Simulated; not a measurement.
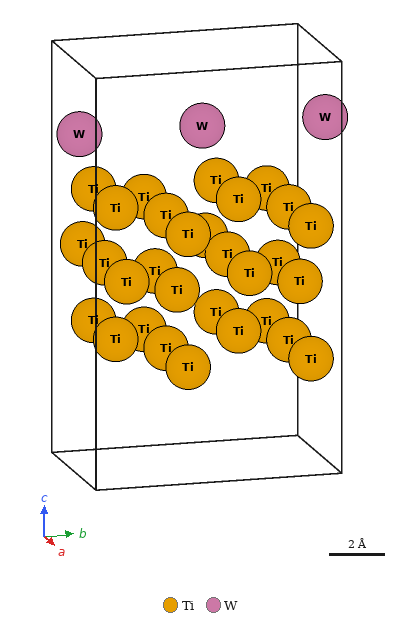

The input geometry (spheres-only view of the 1 × 2 repeat of the cell, with the vacuum cut short, seen slightly off an axis). An atom can appear more than once, as a periodic image.

# Single-point calculation, with input and output: Ti$_{12}$W (part 1 of 2)

The run: single-point calculation of Ti$_{12}$W (slab, 13 atoms in the cell). Method and program: DFT PBE, scalar-relativistic, plane waves, PAW, PAW set soft_1, spin-polarised.

The structure derives from an entry of the Crystallography Open Database. Figures and captions count atoms from 1; the log counts them from 0 in places.

## Input file
```yaml
crystal:
  lattice:
    - [5.876326417, 0.0, 0.0]
    - [0.0, 4.6504654182, 0.0]
    - [0.0, 0.0, 22.7842242132]
  atoms:
    - { symbol: Ti, position: [0.0, 0.75, 0.1755600701] }
    - { symbol: Ti, position: [0.5, 0.75, 0.1755600701] }
    - { symbol: Ti, position: [0.25, 0.25, 0.2127864708] }
    - { symbol: Ti, position: [0.75, 0.25, 0.2127864708] }
    - { symbol: Ti, position: [0.25, 0.75, 0.2872392721] }
    - { symbol: Ti, position: [0.75, 0.75, 0.2872392721] }
    - { symbol: Ti, position: [0.0, 0.25, 0.3233417731] }
    - { symbol: Ti, position: [0.5, 0.25, 0.3233417731] }
    - { symbol: Ti, position: [0.0, 0.75, 0.3942811487] }
    - { symbol: Ti, position: [0.5, 0.75, 0.3942811487] }
    - { symbol: Ti, position: [0.25, 0.25, 0.4294297722] }
    - { symbol: Ti, position: [0.75, 0.25, 0.4294297722] }
    - { symbol: W, position: [0.625, 1.0, 0.546616119], spin: 4.0 }
basis:
  ecutwfc: 420
kpoints:
  mp_grid: { grid: [5, 6, 1] }
hamiltonian:
  xc: pbe
  pseudopotentials: { kind: paw, paw: { folder: soft_1 } }
scf:
  occupations: { method: gaussian, width: 0.1 }
output:
  forces: true
  eigenvalues: true
  populations: true
  write_density: true
  write_potential: true
  elf: true
  volumetric_format: npy
magnetization:
  spin_polarized: true
efield:
  axis: 3
  dipole_correction: true
  ramp_width: 0.04
```

Hardware: 2 threads of Arm Neoverse N1, 98 GiB of memory available, shared host.

Launch command:
```bash
dft run input.yaml --threads 2 --pin off --max-ram 6144MiB --backend cpu --events-out ev --progress --plain --runs-dir out
```

## Output
```
Engine: dft, aarch64-unknown-linux-gnu
Pseudopotentials: kind: paw
Pseudopotential: Ti, paw, valence charge 12, recommended cutoff 420 eV (normal), [file]
Pseudopotential: W, paw, valence charge 14, recommended cutoff 420 eV (normal), [file]
Functional definition: PBE
  parameter kappa = 0.804
  parameter beta = 0.06672455060314922
  exchange = pbe_x(kappa = kappa, mu = beta*pi^2/3)
  correlation = pbe_c(beta = beta)
Crystal: 13 atoms, lattice volume = 622.639 Å³
Basis set: ecut = 420 eV, 12181 PW (Γ), exchange–correlation on 80×64×320 points (8 copies of the dense FFT grid, shifted against one another)
Bands: 98, of which v1, the nominal top of the filled ones, is band 79 counted from 1 (78 counted from 0)
Symmetry: 1 space group operations
k-points: 16 of 30 (time reversal used)
Non-local potential: Ti, projectors of the file, l = 0: 3, l = 1: 2, l = 2: 3, l = 3: 1
Non-local potential: W, projectors of the file, l = 0: 3, l = 1: 2, l = 2: 2, l = 3: 1
PAW form: soft (Blöchl's): semilocal exchange-correlation on the pseudo side does not see the compensation charge
PAW one-centre angular grid: Ti, 590 points (default); XC on 64 Gauss nodes
PAW one-centre angular grid: W, 590 points (default); XC on 64 Gauss nodes
Initial density: superposition of atomic densities (neutral atoms: chi_scale 0, normalization atom)
Starting moments: Σ|m| = 4 μB on 1 of 13 sites
Initial wavefunctions: pseudopotential atomic-orbital guess
Functional: x = pbe(κ = 0.804, μ = 0.2195149727645171), c = pbe(β = 0.06672455060314922)
SCF iter   1: F=—  HF=-40378.867820 eV  |F-HF|=—  |Δ(HF+E_count)|=         —  Δρ=4.43e-2 (↑4.43e-2 ↓2.55e-2)  dr2=3.92e2  dr2_m=1.74e0  M=1.897 μB ∫|m|=2.035 μB  β_m=0.57  ethr=3.10e-3  p=0.000 e·Å  D=4.50e-7 V/Å  ΔV_dip=-0.00 eV  dr2_dipole=3.94e1  V_vac-E_F(+/−)=7.78/7.78 eV  ⟨swp⟩=9.5  Hψ=14329  notcnv=0
Mixer restart at iter 1: flushing history
efield: sawtooth ramp at fractional position 0.8411 (placed from the atoms, in the widest stretch of the axis that holds none; the zero of the levels goes with the place), width 0.0400; the density the first Hamiltonian is built on has a dipole p = 0.000 e·Å; the dipole correction subtracts the counter field D = 4.50e-7 V/Å, which shifts the + side's vacuum level by -0.00 eV against the − side's; the planar-averaged density in the ramp window peaks in size at 6.5e-7 e/Å³
preconditioner: auto → LDOS  [metal: Δε(μ)=0.007 eV  Ē_g=2.670 eV  σ=0.100 eV  W_gap=0.04  n_scr=108 (ndim 8)  ℏωp=10.9 eV  f_vac=0.503  D(μ)=24.37/eV (n_scr^D=188)]
spin=Collinear: LDOS preconditioning applied to the charge; magnetization (m = ρ↑ − ρ↓) channel mixes plain (no charge-response kernel on spin).
SCF iter   2: F=—  HF=-40372.047516 eV  |F-HF|=—  |Δ(HF+E_count)|=    6.82e0  Δρ=1.85e-2 (↑1.81e-2 ↓1.85e-2)  dr2=6.87e1  dr2_m=3.93e-1  M=4.137 μB ∫|m|=4.326 μB  β_m=0.35  ethr=3.10e-3  p=0.144 e·Å  D=4.19e-2 V/Å  ΔV_dip=-0.95 eV  dr2_dipole=3.90e-1  V_vac-E_F(+/−)=4.98/5.93 eV  ⟨swp⟩=6.6  Hψ=9255  notcnv=0  defer=156
density mixer auto → msr1: a metal under ldos (density of states about μ 3.43 of a free-electron gas's, 108 screened modes)
SCF iter   3: F=—  HF=-40368.977263 eV  |F-HF|=—  |Δ(HF+E_count)|=    3.07e0  Δρ=1.17e-2 (↑1.17e-2 ↓9.44e-3)  dr2=7.82e0  dr2_m=3.05e-1  M=4.297 μB ∫|m|=4.563 μB  β_m=0.47  ethr=3.10e-3  p=0.071 e·Å  D=2.07e-2 V/Å  ΔV_dip=-0.47 eV  dr2_dipole=1.88e-2  V_vac-E_F(+/−)=3.82/4.30 eV  ⟨swp⟩=6.7  Hψ=6175  notcnv=0  defer=188
SCF iter   4: F=—  HF=-40368.969198 eV  |F-HF|=—  |Δ(HF+E_count)|=   8.06e-3  Δρ=5.51e-3 (↑5.51e-3 ↓3.66e-3)  dr2=6.55e-1  dr2_m=6.60e-2  M=4.267 μB ∫|m|=4.669 μB  β_m=0.61  ethr=3.10e-3  p=-0.007 e·Å  D=-1.94e-3 V/Å  ΔV_dip=0.04 eV  dr2_dipole=9.34e-2  V_vac-E_F(+/−)=3.57/3.53 eV  ⟨swp⟩=5.1  Hψ=4939  notcnv=0  defer=174
SCF iter   5: F=—  HF=-40369.157307 eV  |F-HF|=—  |Δ(HF+E_count)|=   1.88e-1  Δρ=2.12e-3 (↑1.83e-3 ↓2.12e-3)  dr2=8.45e-2  dr2_m=1.39e-2  M=4.191 μB ∫|m|=4.859 μB  β_m=0.69  ethr=4.14e-4  p=0.005 e·Å  D=1.58e-3 V/Å  ΔV_dip=-0.04 eV  dr2_dipole=2.07e-2  V_vac-E_F(+/−)=3.69/3.73 eV  ⟨swp⟩=4.5  Hψ=5130  notcnv=0  defer=178
SCF iter   6: F=—  HF=-40369.197573 eV  |F-HF|=—  |Δ(HF+E_count)|=   4.03e-2  Δρ=1.13e-3 (↑1.06e-3 ↓1.13e-3)  dr2=3.71e-2  dr2_m=5.45e-3  M=4.167 μB ∫|m|=5.064 μB  β_m=0.85  ethr=5.35e-5  p=0.007 e·Å  D=1.90e-3 V/Å  ΔV_dip=-0.04 eV  dr2_dipole=1.70e-2  V_vac-E_F(+/−)=3.72/3.77 eV  ⟨swp⟩=3.1  Hψ=5283  notcnv=0  defer=173
SCF iter   7: F=—  HF=-40369.213258 eV  |F-HF|=—  |Δ(HF+E_count)|=   1.57e-2  Δρ=9.51e-4 (↑4.89e-4 ↓9.51e-4)  dr2=2.58e-2  dr2_m=2.22e-3  M=4.121 μB ∫|m|=5.318 μB  β_m=0.92  ethr=2.35e-5  p=0.004 e·Å  D=1.29e-3 V/Å  ΔV_dip=-0.03 eV  dr2_dipole=7.40e-3  V_vac-E_F(+/−)=3.71/3.74 eV  ⟨swp⟩=2.9  Hψ=4937  notcnv=0  defer=175
SCF iter   8: F=—  HF=-40369.217782 eV  |F-HF|=—  |Δ(HF+E_count)|=   4.52e-3  Δρ=6.52e-4 (↑6.52e-4 ↓3.85e-4)  dr2=9.30e-3  dr2_m=8.34e-4  M=4.140 μB ∫|m|=5.596 μB  β_m=0.96  ethr=1.63e-5  p=0.005 e·Å  D=1.59e-3 V/Å  ΔV_dip=-0.04 eV  dr2_dipole=1.10e-3  V_vac-E_F(+/−)=3.71/3.74 eV  ⟨swp⟩=3.0  Hψ=4222  notcnv=0  defer=175
SCF iter   9: F=—  HF=-40369.220051 eV  |F-HF|=—  |Δ(HF+E_count)|=   2.27e-3  Δρ=5.01e-4 (↑4.31e-4 ↓5.01e-4)  dr2=3.49e-3  dr2_m=8.47e-4  M=4.206 μB ∫|m|=5.826 μB  β_m=0.98  ethr=5.88e-6  p=0.003 e·Å  D=8.71e-4 V/Å  ΔV_dip=-0.02 eV  dr2_dipole=2.90e-5  V_vac-E_F(+/−)=3.72/3.74 eV  ⟨swp⟩=3.0  Hψ=4877  notcnv=0  defer=175
SCF iter  10: F=—  HF=-40369.224660 eV  |F-HF|=—  |Δ(HF+E_count)|=         —  Δρ=6.29e-4 (↑6.29e-4 ↓5.71e-4)  dr2=2.17e-3  dr2_m=1.90e-3  M=4.421 μB ∫|m|=6.157 μB  β_m=0.98  ethr=2.21e-6  p=0.002 e·Å  D=6.43e-4 V/Å  ΔV_dip=-0.01 eV  dr2_dipole=1.01e-3  V_vac-E_F(+/−)=3.72/3.74 eV  ⟨swp⟩=3.6  Hψ=6116  notcnv=0  defer=177
SCF iter  11: F=—  HF=-40369.227100 eV  |F-HF|=—  |Δ(HF+E_count)|=   2.44e-3  Δρ=5.38e-4 (↑5.38e-4 ↓3.63e-4)  dr2=6.60e-3  dr2_m=9.86e-4  M=4.579 μB ∫|m|=6.365 μB  β_m=0.99  ethr=1.37e-6  p=0.002 e·Å  D=4.61e-4 V/Å  ΔV_dip=-0.01 eV  dr2_dipole=3.13e-3  V_vac-E_F(+/−)=3.73/3.74 eV  ⟨swp⟩=3.3  Hψ=6214  notcnv=0  defer=176
SCF iter  12: F=—  HF=-40369.228572 eV  |F-HF|=—  |Δ(HF+E_count)|=   1.47e-3  Δρ=3.87e-4 (↑3.87e-4 ↓2.69e-4)  dr2=4.79e-3  dr2_m=2.38e-4  M=4.734 μB ∫|m|=6.479 μB  β_m=0.86  ethr=1.37e-6  p=0.003 e·Å  D=9.41e-4 V/Å  ΔV_dip=-0.02 eV  dr2_dipole=3.74e-4  V_vac-E_F(+/−)=3.72/3.74 eV  ⟨swp⟩=3.7  Hψ=6514  notcnv=0  defer=175
SCF iter  13: F=—  HF=-40369.228603 eV  |F-HF|=—  |Δ(HF+E_count)|=   3.15e-5  Δρ=2.02e-4 (↑2.02e-4 ↓1.99e-4)  dr2=2.89e-3  dr2_m=7.59e-5  M=4.797 μB ∫|m|=6.612 μB  β_m=0.81  ethr=1.37e-6  p=0.003 e·Å  D=7.80e-4 V/Å  ΔV_dip=-0.02 eV  dr2_dipole=9.72e-4  V_vac-E_F(+/−)=3.73/3.75 eV  ⟨swp⟩=3.2  Hψ=5844  notcnv=0  defer=175
SCF iter  14: F=—  HF=-40369.228823 eV  |F-HF|=—  |Δ(HF+E_count)|=   2.20e-4  Δρ=1.66e-4 (↑1.58e-4 ↓1.66e-4)  dr2=2.25e-4  dr2_m=1.10e-4  M=4.728 μB ∫|m|=6.506 μB  β_m=0.74  ethr=1.37e-6  p=0.004 e·Å  D=1.27e-3 V/Å  ΔV_dip=-0.03 eV  dr2_dipole=7.69e-6  V_vac-E_F(+/−)=3.72/3.75 eV  ⟨swp⟩=2.7  Hψ=4207  notcnv=0  defer=175
SCF iter  15: F=—  HF=-40369.228958 eV  |F-HF|=—  |Δ(HF+E_count)|=   1.35e-4  Δρ=5.98e-5 (↑5.98e-5 ↓3.12e-5)  dr2=8.10e-5  dr2_m=7.52e-6  M=4.765 μB ∫|m|=6.609 μB  β_m=0.73  ethr=1.43e-7  p=0.004 e·Å  D=1.24e-3 V/Å  ΔV_dip=-0.03 eV  dr2_dipole=9.13e-6  V_vac-E_F(+/−)=3.72/3.75 eV  ⟨swp⟩=4.0  Hψ=6860  notcnv=0  defer=175
SCF iter  16: F=—  HF=-40369.228973 eV  |F-HF|=—  |Δ(HF+E_count)|=   1.50e-5  Δρ=2.67e-5 (↑2.67e-5 ↓2.65e-5)  dr2=4.30e-6  dr2_m=3.66e-6  M=4.762 μB ∫|m|=6.602 μB  β_m=0.87  ethr=5.13e-8  p=0.004 e·Å  D=1.25e-3 V/Å  ΔV_dip=-0.03 eV  dr2_dipole=4.90e-7  V_vac-E_F(+/−)=3.72/3.75 eV  ⟨swp⟩=2.5  Hψ=4080  notcnv=0  defer=175
SCF iter  17: F=—  HF=-40369.228980 eV  |F-HF|=—  |Δ(HF+E_count)|=   6.99e-6  Δρ=2.11e-5 (↑2.11e-5 ↓1.52e-5)  dr2=1.48e-6  dr2_m=1.70e-6  M=4.756 μB ∫|m|=6.600 μB  β_m=0.93  ethr=2.72e-9  p=0.004 e·Å  D=1.25e-3 V/Å  ΔV_dip=-0.03 eV  dr2_dipole=3.73e-9  V_vac-E_F(+/−)=3.72/3.75 eV  ⟨swp⟩=3.8  Hψ=6504  notcnv=0  defer=175
SCF iter  18: F=—  HF=-40369.228982 eV  |F-HF|=—  |Δ(HF+E_count)|=   1.88e-6  Δρ=1.35e-5 (↑1.35e-5 ↓1.26e-5)  dr2=9.65e-7  dr2_m=8.14e-7  M=4.754 μB ∫|m|=6.601 μB  β_m=0.97  ethr=9.39e-10  p=0.004 e·Å  D=1.23e-3 V/Å  ΔV_dip=-0.03 eV  dr2_dipole=3.83e-8  V_vac-E_F(+/−)=3.72/3.75 eV  ⟨swp⟩=3.6  Hψ=6227  notcnv=0  defer=175
SCF iter  19: F=—  HF=-40369.228983 eV  |F-HF|=—  |Δ(HF+E_count)|=   1.07e-6  Δρ=7.51e-6 (↑6.70e-6 ↓7.51e-6)  dr2=5.18e-7  dr2_m=2.09e-7  M=4.753 μB ∫|m|=6.603 μB  β_m=0.98  ethr=6.11e-10  p=0.004 e·Å  D=1.22e-3 V/Å  ΔV_dip=-0.03 eV  dr2_dipole=2.37e-8  V_vac-E_F(+/−)=3.72/3.75 eV  ⟨swp⟩=4.3  Hψ=6812  notcnv=0  defer=175
SCF iter  20: F=—  HF=-40369.228983 eV  |F-HF|=—  |Δ(HF+E_count)|=   3.19e-7  Δρ=4.40e-6 (↑4.40e-6 ↓3.98e-6)  dr2=2.10e-7  dr2_m=7.27e-8  M=4.752 μB ∫|m|=6.603 μB  β_m=0.99  ethr=3.28e-10  p=0.004 e·Å  D=1.22e-3 V/Å  ΔV_dip=-0.03 eV  dr2_dipole=3.54e-8  V_vac-E_F(+/−)=3.72/3.75 eV  ⟨swp⟩=3.1  Hψ=6039  notcnv=0  defer=175
SCF iter  21: F=—  HF=-40369.228983 eV  |F-HF|=—  |Δ(HF+E_count)|=   1.06e-7  Δρ=3.63e-6 (↑3.63e-6 ↓2.96e-6)  dr2=1.49e-7  dr2_m=3.77e-8  M=4.752 μB ∫|m|=6.603 μB  β_m=0.99  ethr=1.33e-10  p=0.004 e·Å  D=1.23e-3 V/Å  ΔV_dip=-0.03 eV  dr2_dipole=2.22e-11  V_vac-E_F(+/−)=3.72/3.75 eV  ⟨swp⟩=3.4  Hψ=6182  notcnv=0  defer=175
SCF iter  22: F=—  HF=-40369.228983 eV  |F-HF|=—  |Δ(HF+E_count)|=   2.63e-8  Δρ=2.38e-6 (↑1.70e-6 ↓2.38e-6)  dr2=4.03e-8  dr2_m=1.73e-8  M=4.752 μB ∫|m|=6.603 μB  β_m=0.99  ethr=9.41e-11  p=0.004 e·Å  D=1.23e-3 V/Å  ΔV_dip=-0.03 eV  dr2_dipole=8.33e-11  V_vac-E_F(+/−)=3.72/3.75 eV  ⟨swp⟩=2.7  Hψ=5734  notcnv=0  defer=175
SCF iter  23: F=—  HF=-40369.228983 eV  |F-HF|=—  |Δ(HF+E_count)|=   1.55e-8  Δρ=1.41e-6 (↑1.41e-6 ↓1.26e-6)  dr2=1.59e-8  dr2_m=7.83e-9  M=4.752 μB ∫|m|=6.603 μB  β_m=1.00  ethr=2.55e-11  p=0.004 e·Å  D=1.23e-3 V/Å  ΔV_dip=-0.03 eV  dr2_dipole=1.20e-9  V_vac-E_F(+/−)=3.72/3.75 eV  ⟨swp⟩=3.4  Hψ=6289  notcnv=0  defer=170
iter 24 met the thresholds in force, and the SCF goes on: an eigenvalue changes by 0.60 meV, over its tolerance of 0.50 meV (output.eigenvalues, Limitations)
SCF iter  24: F=-40369.228983 eV  HF=-40369.228983 eV  |F-HF|=1.47e-8  |Δ(HF+E_count)|=   4.79e-9  Δρ=7.02e-7 (↑6.65e-7 ↓7.02e-7)  dr2=1.48e-8  dr2_m=1.46e-9  M=4.752 μB ∫|m|=6.603 μB  β_m=1.00  ethr=1.01e-11  p=0.004 e·Å  D=1.23e-3 V/Å  ΔV_dip=-0.03 eV  dr2_dipole=2.40e-9  V_vac-E_F(+/−)=3.72/3.75 eV  ⟨swp⟩=35.7  Hψ=30980  notcnv=0
iter 25 met the thresholds in force, and the SCF goes on: an eigenvalue changes by 0.73 meV, over its tolerance of 0.50 meV (output.eigenvalues, Limitations)
SCF iter  25: F=-40369.228983 eV  HF=-40369.228983 eV  |F-HF|=2.41e-8  |Δ(HF+E_count)|=   4.94e-9  Δρ=6.97e-7 (↑6.97e-7 ↓4.90e-7)  dr2=2.22e-8  dr2_m=6.82e-10  M=4.752 μB ∫|m|=6.603 μB  β_m=1.00  ethr=9.39e-12  p=0.004 e·Å  D=1.23e-3 V/Å  ΔV_dip=-0.03 eV  dr2_dipole=3.35e-9  V_vac-E_F(+/−)=3.72/3.75 eV  ⟨swp⟩=7.9  Hψ=19158  notcnv=0
Mixer restart at iter 25: flushing history
SCF iter  26: F=-40369.228983 eV  HF=-40369.228983 eV  |F-HF|=2.54e-7  |Δ(HF+E_count)|=   2.40e-8  Δρ=1.21e-6 (↑1.21e-6 ↓1.02e-6)  dr2=2.03e-7  dr2_m=1.13e-9  M=4.752 μB ∫|m|=6.603 μB  β_m=1.00  ethr=9.39e-12  p=0.004 e·Å  D=1.23e-3 V/Å  ΔV_dip=-0.03 eV  dr2_dipole=8.11e-8  V_vac-E_F(+/−)=3.72/3.75 eV  ⟨swp⟩=3.2  Hψ=6141  notcnv=0  κ⁻¹=1.0e0(r=1)
SCF iter  27: F=-40369.228983 eV  HF=-40369.228983 eV  |F-HF|=6.43e-7  |Δ(HF+E_count)|=   2.60e-8  Δρ=1.15e-6 (↑1.15e-6 ↓7.49e-7)  dr2=3.97e-7  dr2_m=2.14e-9  M=4.752 μB ∫|m|=6.603 μB  β_m=1.00  ethr=9.39e-12  p=0.004 e·Å  D=1.21e-3 V/Å  ΔV_dip=-0.03 eV  dr2_dipole=2.72e-7  V_vac-E_F(+/−)=3.72/3.75 eV  ⟨swp⟩=3.5  Hψ=5278  notcnv=0  κ⁻¹=2.4e-2(r=2)
SCF iter  28: F=-40369.228983 eV  HF=-40369.228983 eV  |F-HF|=5.31e-10  |Δ(HF+E_count)|=   1.76e-9  Δρ=4.01e-7 (↑3.47e-7 ↓4.01e-7)  dr2=8.73e-10  dr2_m=7.19e-10  M=4.752 μB ∫|m|=6.603 μB  β_m=1.00  ethr=9.39e-12  p=0.004 e·Å  D=1.23e-3 V/Å  ΔV_dip=-0.03 eV  dr2_dipole=5.66e-11  V_vac-E_F(+/−)=3.72/3.75 eV  ⟨swp⟩=3.0  Hψ=4333  notcnv=0  κ⁻¹=2.5e-4(r=3)
SCF iter  29: F=-40369.228983 eV  HF=-40369.228983 eV  |F-HF|=2.20e-8  |Δ(HF+E_count)|=   1.07e-9  Δρ=4.38e-7 (↑3.57e-7 ↓4.38e-7)  dr2=2.06e-8  dr2_m=2.79e-10  M=4.752 μB ∫|m|=6.603 μB  ethr=1.00e-12  p=0.004 e·Å  D=1.23e-3 V/Å  ΔV_dip=-0.03 eV  dr2_dipole=2.14e-9  V_vac-E_F(+/−)=3.72/3.75 eV  ⟨swp⟩=7.6  Hψ=17813  notcnv=0
SCF 1 converged in 29 iterations: F = -40369.228983 eV  dr2 = 2.06e-8
  greatest PAW one-centre occupation: 0.999 electrons in one spin orbital (limit 2), on the W atom at site 12 (counted from 0), in its partial waves of l = 0
```

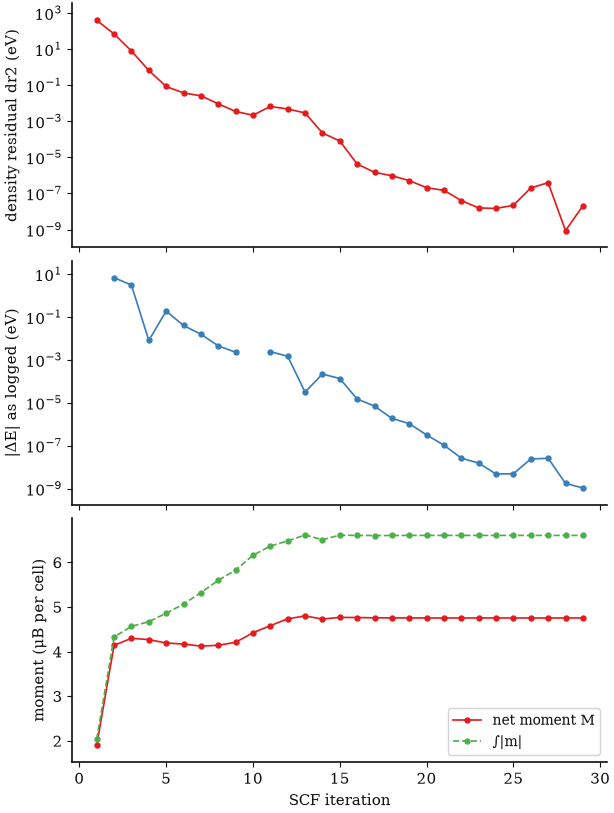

Convergence of the self-consistent field: density residual dr2, size of the energy change and magnetic moment against the SCF iteration. The residual falls unevenly and jumps up by a factor of two or more 3 times on the way down. The net moment goes from 1.9 to 4.8 μB per cell.

The PBE single point behind this (13 atoms in its input) took 14 min on 2 threads of Arm Neoverse N1. The machine was shared, and the program was a development build.
